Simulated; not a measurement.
# SnO₂: the best doping with holes

Cassiterite (SnO₂), tetragonal, space group P4₂/mnm (No. 136); a = 4.738 Å and c = 3.187 Å, at 600 K. The bands were computed in the unnamed code with PBE on 10 × 10 × 14 k-points. The Boltzmann equation is solved for rigid bands with a constant relaxation time τ. The run uses the measured cell.

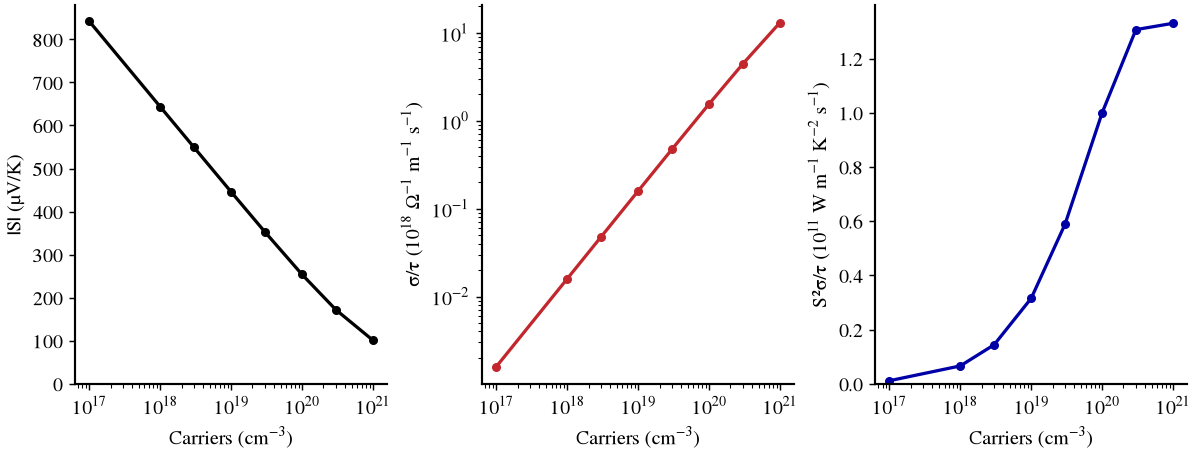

More holes conduct better but lower |S|; S²σ weighs the two. Here S²σ/τ still rises at 10²¹ cm⁻³, the heaviest doping shown, where |S| is 101 µV/K. To turn this into a power factor one needs τ, which these bands don't give: with τ = 10 fs it would be 13 µW cm⁻¹ K⁻². Whether the crystal can be doped that far is another question. Holes in wide-gap oxides tend to be trapped, so they may not conduct in bands at all. The bands have no spin–orbit coupling, which in a crystal with Sn shifts and splits the band edges somewhat.

Wall times in the study that this comes from, which may hold more runs than are used here (unnamed code, PBE, SnO2, 6 atoms, k-mesh 6×6×8, cutoff 420 eV), all on 4 threads of Arm Neoverse V2, shared host:

| run | dense mesh | wall time |
| --- | --- | --- |
| SCF | – | 1.6 s |
| SCF, dense-mesh levels and bands, from a saved state | 10×10×14 | 5.9 s |
| SCF and states at listed k-points, from a saved state | – | 3.6 s |
